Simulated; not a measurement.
# Single-point calculation of Ni

System: Ni (1 atom in the cell).
Method: DFT r2SCAN, scalar-relativistic, plane waves, PAW, spin-polarised.

The structure derives from a Materials Project entry. Figures and captions count atoms from 1; the log counts them from 0 in places.

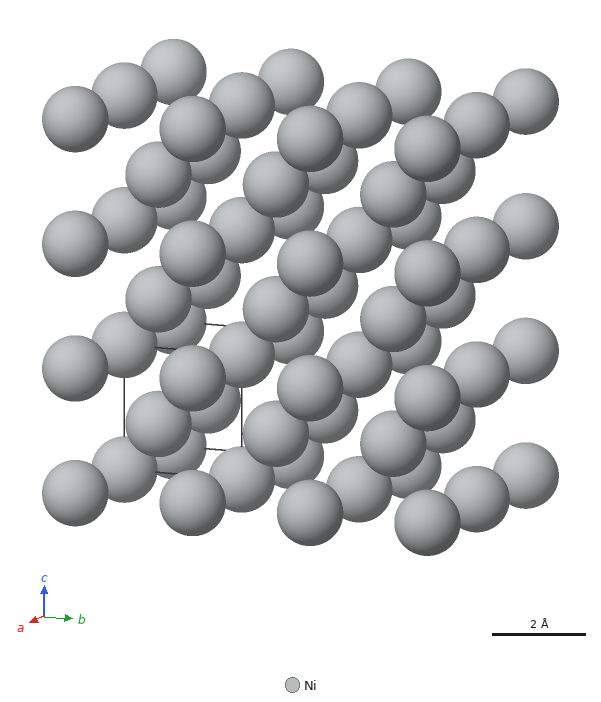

Figure 1. The structure as given in the input (spheres-only view of the cell 2 times as large as that of the calculation, set on its symmetry axes, repeated 2 × 3 × 3, seen slightly off an axis). An atom can appear more than once, as a periodic image.

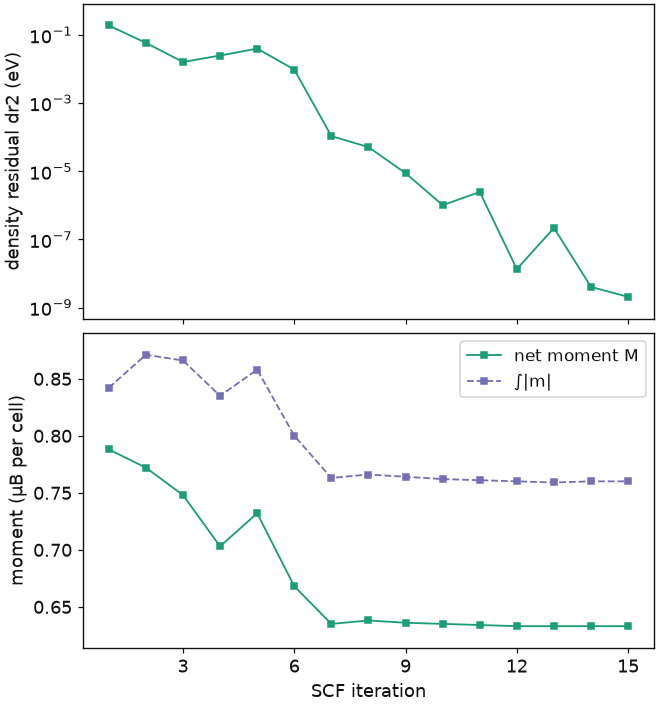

Figure 2. Convergence of the self-consistent field: density residual dr2 and magnetic moment against the SCF iteration. The residual falls unevenly and jumps up by a factor of two or more 2 times on the way down. The net moment goes from 0.8 to 0.6 μB per cell.

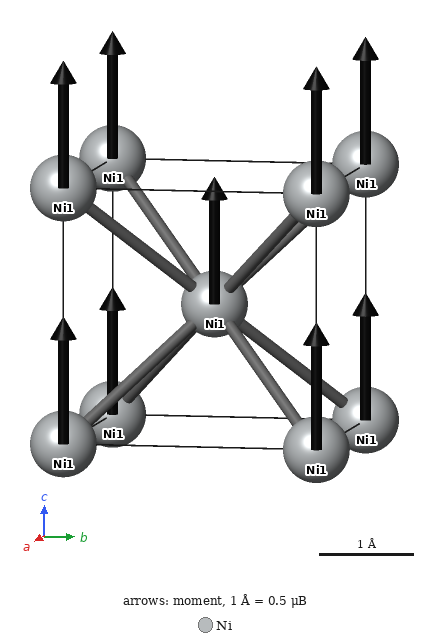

Figure 3. Magnetic moments of the sites as black arrows (ball-and-stick view of the cell 2 times as large as that of the calculation, set on its symmetry axes, seen slightly off an axis; atoms are numbered from 1 in the order of the input); small moments hardly show. The run is collinear, so the axis drawn is arbitrary. Site moments: Ni1 (0.69 μB). They are counted near the atoms and needn't add up to the moment of the cell.

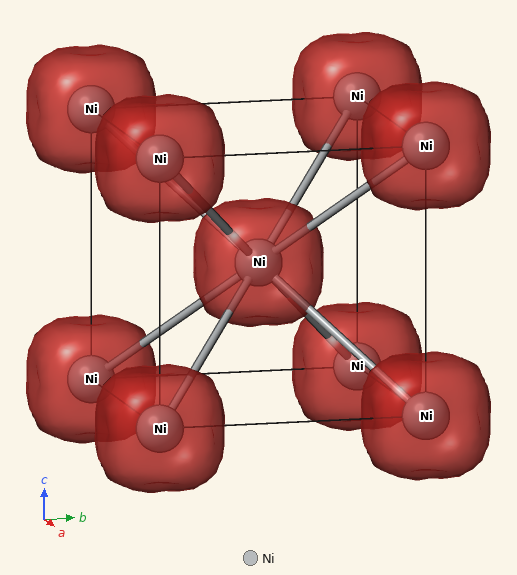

Figure 4. Isosurface of the spin density at +0.1 e/Å³ (red), seen slightly off an axis. Sticks mark near contacts. The outline is the cell set on symmetry axes. The cell of the calculation (1 atoms) carries 0.6 μB net. In a PAW calculation such maps are meaningful between the atoms, not at the nuclei.

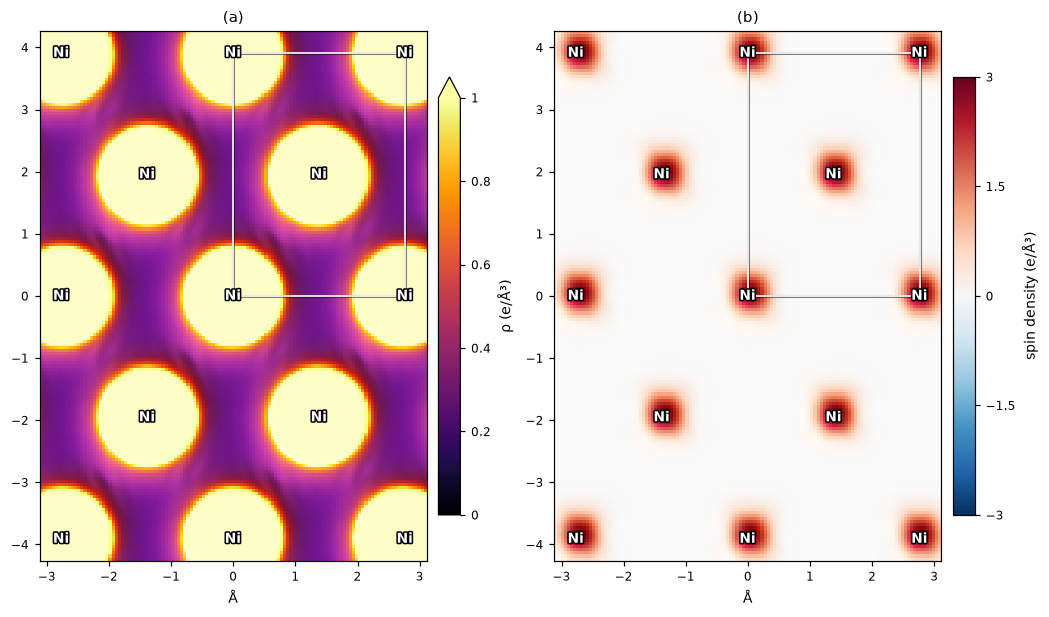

Figure 5. (a) valence charge density (pseudo); (b) spin density (up minus down) on the (011) plane of the conventional cell. The section cuts through Ni sites. Ni–Ni (2.40 Å): ρ at the midpoint is about 0.33 e/Å³. Away from the nuclei the density in this plane falls to 0.24 e/Å³ at its lowest. The cell of the calculation (1 atoms) carries 0.6 μB net.

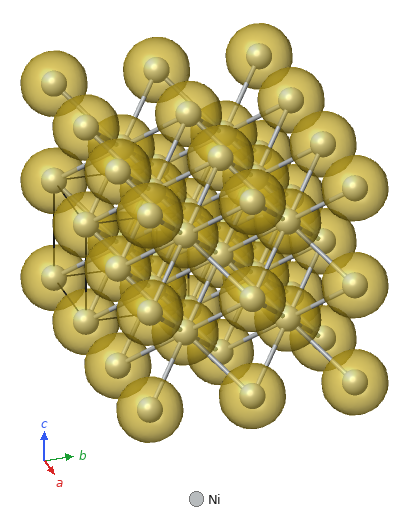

Figure 6. Isosurface of the valence pseudo-density at 0.8 e/Å³ (yellow), seen at an oblique angle. Sticks mark near contacts. The outline is the cell set on symmetry axes. At this value the density breaks into separate islands; it holds about 85 % of the electrons treated as valence (semicore included). It is pinched off along the Ni–Ni (2.40 Å) contacts. On the grid the lowest density along these lines, outside the cores, is 0.36 e/Å³ (Ni–Ni, 2.40 Å).

The input that produced these results follows, with the program's output.

Input
```yaml
crystal:
  lattice:
    - [-1.383038118, 1.383038118, 1.383038118]
    - [1.383038118, -1.383038118, 1.383038118]
    - [1.383038118, 1.383038118, -1.383038118]
  atoms:
    - { symbol: Ni, position: [0.0, 0.0, 0.0], spin: 0.76 }
basis:
  ecutwfc: 500
kpoints:
  mp_grid: { grid: [34, 34, 34] }
hamiltonian:
  xc: r2scan
scf:
  occupations: { method: gaussian, width: 0.15 }
output:
  forces: true
  stress: true
  eigenvalues: true
  populations: true
  write_density: true
  write_potential: true
  elf: true
  volumetric_format: npy
magnetization:
  spin_polarized: true
```

Launch command:
```bash
dft run input.yaml --threads 1 --pin off --max-ram 2560MiB --backend cpu --events-out ev --progress --plain --runs-dir out
```

Output
```
Engine: dft, x86_64-unknown-linux-gnu
Pseudopotentials: kind: paw
Pseudopotential: Ni, paw, valence charge 18, recommended cutoff 500 eV (meta_gga), Ni.paw
Functional definition: r2SCAN
  parameter k0 = 0.174
  parameter k1 = 0.065
  parameter a1 = 4.9479
  exchange = r2scan_x(k0 = k0, k1 = k1, a1 = a1)
  correlation = r2scan_c
Crystal: 1 atoms, lattice volume = 10.582 Å³
Basis set: ecut = 500 eV, 249 PW (Γ), exchange–correlation on 72×72×72 points (64 copies of the dense FFT grid, shifted against one another)
Bands: 14, of which v1, the nominal top of the filled ones, is band 9 counted from 1 (8 counted from 0)
Symmetry: 48 space group operations
Space group: Im-3m (ITA 229), of the structure as read, at distance tolerance 2.2e-5 Å
Magnetic group: BNS 229.140 (UNI 1642), of the structure as read, at distance tolerance 2.2e-5 Å
k-points: 1059 of 39304
Non-local potential: Ni, projectors of the file, l = 0: 3, l = 1: 2, l = 2: 3, l = 3: 1
PAW form: soft (Blöchl's): semilocal exchange-correlation on the pseudo side does not see the compensation charge
PAW frozen core: Ni, regenerated for the run's functional (the file was generated under x = pbe(κ = 0.804, μ = 0.2195149727645171), c = pbe(β = 0.06672455060314922))
PAW one-centre angular grid: Ni, 590 points (default); XC on 160 Gauss nodes
Initial density: superposition of atomic densities (chi_scale 0.1, normalization cell)
Starting moments: Σ|m| = 0.76 μB on 1 of 1 site
Initial wavefunctions: pseudopotential atomic-orbital guess
Functional: x = r2scan, c = r2scan; τ floored in thin density (d = 2e-4 eV/Å³)
iter 1 solved again at ethr=1.92e-3 eV; its pass at ethr=3.10e-3 eV (dr2=3.45e-1 eV) is discarded
SCF iter   1: F=—  HF=-5844.202078 eV  |F-HF|=—  |Δ(HF+E_count)|=         —  Δρ=5.35e-2 (↑1.22e-2 ↓5.35e-2)  dr2=1.88e-1  dr2_τ=4.91e-3  dr2_m=8.17e-2  M=0.788 μB ∫|m|=0.842 μB  β_m=1.00  ethr=1.92e-3  ⟨swp⟩=3.6  Hψ=230566  notcnv=0
Mixer restart at iter 1: flushing history
preconditioner: auto → none  [metal: Δε(μ)=0.000 eV  Ē_g=17.391 eV  σ=0.150 eV  W_gap=0.00  n_scr=0 (ndim 8)  ℏωp=36.1 eV  f_vac=0.000  D(μ)=2.35/eV (n_scr^D=42)]
SCF iter   2: F=—  HF=-5844.166983 eV  |F-HF|=—  |Δ(HF+E_count)|=         —  Δρ=2.18e-2 (↑2.18e-2 ↓1.62e-2)  dr2=5.82e-2  dr2_τ=4.21e-4  dr2_m=1.81e-3  M=0.772 μB ∫|m|=0.871 μB  β_m=1.00  ethr=1.04e-3  ⟨swp⟩=4.0  Hψ=71849  notcnv=0  defer=246
Mixer restart at iter 2: flushing history
SCF iter   3: F=—  HF=-5844.576196 eV  |F-HF|=—  |Δ(HF+E_count)|=   4.09e-1  Δρ=1.24e-2 (↑8.04e-3 ↓1.24e-2)  dr2=1.60e-2  dr2_τ=2.28e-4  dr2_m=6.41e-4  M=0.748 μB ∫|m|=0.866 μB  β_m=1.00  ethr=3.23e-4  ⟨swp⟩=2.8  Hψ=66106  notcnv=0  defer=1174  κ⁻¹=1.0e0(r=1)
SCF iter   4: F=—  HF=-5844.956910 eV  |F-HF|=—  |Δ(HF+E_count)|=   3.81e-1  Δρ=1.49e-2 (↑6.40e-3 ↓1.49e-2)  dr2=2.47e-2  dr2_τ=7.13e-5  dr2_m=1.98e-3  M=0.703 μB ∫|m|=0.835 μB  β_m=1.00  ethr=8.87e-5  ⟨swp⟩=2.1  Hψ=60796  notcnv=0  defer=1212  κ⁻¹=1.6e-1(r=2)
SCF iter   5: F=—  HF=-5844.721292 eV  |F-HF|=—  |Δ(HF+E_count)|=   2.36e-1  Δρ=1.88e-2 (↑9.20e-3 ↓1.88e-2)  dr2=3.94e-2  dr2_τ=1.08e-4  dr2_m=2.60e-3  M=0.732 μB ∫|m|=0.858 μB  β_m=1.00  ethr=8.87e-5  ⟨swp⟩=2.3  Hψ=56402  notcnv=0  defer=1195  κ⁻¹=2.5e-2(r=3)
SCF iter   6: F=—  HF=-5845.117209 eV  |F-HF|=—  |Δ(HF+E_count)|=   3.96e-1  Δρ=8.38e-3 (↑4.47e-3 ↓8.38e-3)  dr2=9.60e-3  dr2_τ=1.75e-5  dr2_m=4.26e-4  M=0.668 μB ∫|m|=0.800 μB  β_m=1.00  ethr=8.87e-5  ⟨swp⟩=2.2  Hψ=60106  notcnv=0  defer=1227  κ⁻¹=3.6e-4(r=4)
SCF iter   7: F=—  HF=-5845.175581 eV  |F-HF|=—  |Δ(HF+E_count)|=   5.84e-2  Δρ=1.78e-3 (↑5.63e-4 ↓1.78e-3)  dr2=1.07e-4  dr2_τ=1.52e-6  dr2_m=1.19e-4  M=0.635 μB ∫|m|=0.763 μB  β_m=1.00  ethr=5.33e-5  ⟨swp⟩=2.4  Hψ=66948  notcnv=0  defer=1298  κ⁻¹=6.4e-5(r=5)
SCF iter   8: F=—  HF=-5845.175670 eV  |F-HF|=—  |Δ(HF+E_count)|=   8.87e-5  Δρ=1.06e-3 (↑2.47e-4 ↓1.06e-3)  dr2=5.10e-5  dr2_τ=1.95e-7  dr2_m=3.52e-5  M=0.638 μB ∫|m|=0.766 μB  β_m=1.00  ethr=5.94e-7  ⟨swp⟩=2.1  Hψ=51153  notcnv=0  defer=1296  κ⁻¹=5.7e-5(r=6)
SCF iter   9: F=—  HF=-5845.176303 eV  |F-HF|=—  |Δ(HF+E_count)|=   6.33e-4  Δρ=4.02e-4 (↑7.71e-5 ↓4.02e-4)  dr2=8.78e-6  dr2_τ=2.99e-8  dr2_m=4.26e-6  M=0.636 μB ∫|m|=0.764 μB  β_m=1.00  ethr=2.83e-7  ⟨swp⟩=2.5  Hψ=46464  notcnv=0  defer=1298  κ⁻¹=5.5e-6(r=7)
SCF iter  10: F=—  HF=-5845.176540 eV  |F-HF|=—  |Δ(HF+E_count)|=   2.37e-4  Δρ=1.75e-4 (↑6.48e-5 ↓1.75e-4)  dr2=1.01e-6  dr2_τ=8.58e-9  dr2_m=1.27e-6  M=0.635 μB ∫|m|=0.762 μB  β_m=1.00  ethr=4.88e-8  ⟨swp⟩=2.0  Hψ=47925  notcnv=0  defer=1298  κ⁻¹=4.5e-7(r=8)
SCF iter  11: F=—  HF=-5845.176599 eV  |F-HF|=—  |Δ(HF+E_count)|=   5.83e-5  Δρ=1.87e-4 (↑3.37e-5 ↓1.87e-4)  dr2=2.46e-6  dr2_τ=5.07e-9  dr2_m=7.55e-7  M=0.634 μB ∫|m|=0.761 μB  β_m=1.00  ethr=5.59e-9  ⟨swp⟩=2.1  Hψ=49019  notcnv=0  defer=1298  κ⁻¹=1.6e-7(r=8)
SCF iter  12: F=—  HF=-5845.176630 eV  |F-HF|=—  |Δ(HF+E_count)|=   3.12e-5  Δρ=3.07e-5 (↑2.15e-5 ↓3.07e-5)  dr2=1.35e-8  dr2_τ=5.74e-10  dr2_m=4.67e-8  M=0.633 μB ∫|m|=0.760 μB  β_m=1.00  ethr=5.59e-9  ⟨swp⟩=2.2  Hψ=50451  notcnv=0  defer=1298  κ⁻¹=6.8e-8(r=8)
SCF iter  13: F=—  HF=-5845.176629 eV  |F-HF|=—  |Δ(HF+E_count)|=   8.39e-7  Δρ=6.30e-5 (↑9.62e-6 ↓6.30e-5)  dr2=2.17e-7  dr2_τ=8.10e-10  dr2_m=9.52e-8  M=0.633 μB ∫|m|=0.759 μB  β_m=1.00  ethr=7.52e-11  ⟨swp⟩=3.2  Hψ=64377  notcnv=0  defer=1298  κ⁻¹=4.0e-8(r=8)
SCF iter  14: F=—  HF=-5845.176630 eV  |F-HF|=—  |Δ(HF+E_count)|=   1.28e-6  Δρ=6.18e-6 (↑1.90e-6 ↓6.18e-6)  dr2=4.04e-9  dr2_τ=5.14e-12  dr2_m=5.33e-10  M=0.633 μB ∫|m|=0.760 μB  β_m=1.00  ethr=7.52e-11  ⟨swp⟩=3.4  Hψ=61808  notcnv=0  defer=1298  κ⁻¹=2.5e-9(r=8)
SCF iter  15: F=-5845.176630 eV  HF=-5845.176630 eV  |F-HF|=1.92e-9  |Δ(HF+E_count)|=   5.35e-8  Δρ=3.26e-6 (↑2.33e-6 ↓3.26e-6)  dr2=2.07e-9  dr2_τ=3.23e-12  dr2_m=2.67e-11  M=0.633 μB ∫|m|=0.760 μB  ethr=2.25e-11  ⟨swp⟩=8.7  Hψ=184042  notcnv=0
SCF 1 converged in 15 iterations: F = -5845.176630 eV  dr2 = 2.07e-9
  greatest PAW one-centre occupation: 1.001 electrons in one spin orbital (limit 2), on the Ni atom at site 0 (counted from 0), in its partial waves of l = 1
this state was not tested for a lower state beside it, because the mixer in use, unlike msr1, does not test its closes by its own steps (another_mixer; see scf.mixing.algorithm and scf.lower_state_search)
SCF converged after 15 iterations
Magnetization: 0.6331 μB (9.3166 up, 8.6834 down)
Absolute magnetization: 0.7605 μB (∫|ρ↑−ρ↓|, with the PAW one-centre terms)
Spin contamination: 0.0148 ħ² per cell (⟨S²⟩ above its minimum at these occupations)
Per-site moments (μB) at R_I (Å): [(0.6890450989980628, 0.9881405692869315)]
Free energy (F): -5845.176630 eV
Harris-Foulkes:  -5845.176630 eV  (|F-HF|=1.92e-9)
Internal energy: -5845.164240 eV  (E = F + TS)
E sigma→0 (E₀):  -5845.170435 eV
Entropy (-TS):   -0.012390 eV (-12.390 meV/atom)
Fermi energy:    18.528143 eV
--- Per-component energies (eV) ---
  E_band       = -298.263174
  E_kinetic    = 282.631286
  E_local      = -3400.190565  (includes V_loc(G=0)·N_el)
  E_nonlocal   = 641.623486
  E_hartree    = 1424.105884
  E_xc         = -78.762886
  E_vxc        = -116.913044  (∫ρ·V_xc dr)
  E_paw        = -1645.160699  (= ΣΔE_a)
  E_vpaw       = -562.280320  (= ΣTr[D̂ρ^β])
  E_aug_tail   = 0.000243  (compensation charges beyond the density's cutoff)
  E_vtau       = 8.657443  (kinetic-family band-sum trace: ∫τ·v_τ [+ j·A + Jᵃ·Aᵃ] dr)
  E_ewald      = -3069.110920
  E_core_change = -0.300069  (= ΣΔE_core)
  E_smearing   = -0.012390  (= −TS)
  E_closure    = -0.000000  (closes the sum)
  Σ components = -5845.176630   (vs F -5845.176630, Δ=0.00e0)
--- Forces (eV/Å), atoms counted from 1 ---
  atom   1  Ni    -0.00000000     0.00000000    -0.00000000
  max |Σ_I F_I| component: 6.78e-32 eV/Å
--- Stress (GPa, compression-positive) ---
       -0.019367      -0.000000      -0.000000
       -0.000000      -0.019367       0.000000
       -0.000000       0.000000      -0.019367
  P = ⅓ Tr σ = -0.0194 GPa (-0.194 kbar)
--- Band table (eV; the first three rows and the last of 2118) ---
  k-point 0 ↑: bands = ["-88.8454", "-47.6088", "-47.6088", "-47.6088", "9.0072", "15.7872", "15.7872", "15.7872", "17.3553", "17.3553", "46.0192", "46.0192", "46.0192", "51.1424"]
  k-point 1 ↑: bands = ["-88.8450", "-47.6110", "-47.6096", "-47.6088", "9.0454", "15.7785", "15.7869", "15.8045", "17.3460", "17.3560", "45.6780", "45.9535", "45.9616", "50.7887"]
  k-point 2 ↑: bands = ["-88.8440", "-47.6175", "-47.6118", "-47.6088", "9.1592", "15.7527", "15.7853", "15.8559", "17.3197", "17.3579", "44.7766", "45.7382", "45.8015", "50.2614"]
  k-point 1058 ↓: bands = ["-87.6310", "-46.6802", "-46.6802", "-46.6802", "14.2087", "14.2087", "19.2386", "19.2386", "19.2386", "28.8129", "28.8129", "28.8129", "34.8078", "34.8078"]
--- Löwdin populations: 1 site ---
  site symbol       q [e]    m [muB]
     0     Ni     17.7802     0.6740
  spilling = 0.012211 (of n_electrons = 18.000000)
```

File populations.tsv
```
# site	symbol	l	j	q_up	q_dn
# orbitals = lowdin
# n_electrons = 18.000000
# spilling = 0.012211
0	Ni	0_3S	-	0.997680	0.997765
0	Ni	0_4S	-	0.460460	0.477756
0	Ni	1_3P	-	2.998932	2.998842
0	Ni	2_3D	-	4.770002	4.078759
```

Key numbers

| quantity | value |
| --- | --- |
| outcome | converged |
| space group (tolerance 0.01 Å) | Im-3m (229) |
| electrons treated | 18 |
| free energy | −5845.1766 eV |
| Fermi energy | 18.528 eV |
| gap on the k-point mesh | none (metallic) |
| net moment of the cell | 0.63 μB |
| integrated absolute moment | 0.76 μB |
| pressure | −0.02 GPa |
| largest force (length of the vector) | under 0.001 eV/Å |
| hardware | 1 thread of Intel Xeon @ 2.50GHz (Skylake/Cascade Lake), 189 GiB of memory available, shared host |
| wall time | 3.5 min |
| peak memory | 0.67 GiB |

Notes

The electronic state found may not be the lowest one. The program warns: the state was not tested for a lower one.
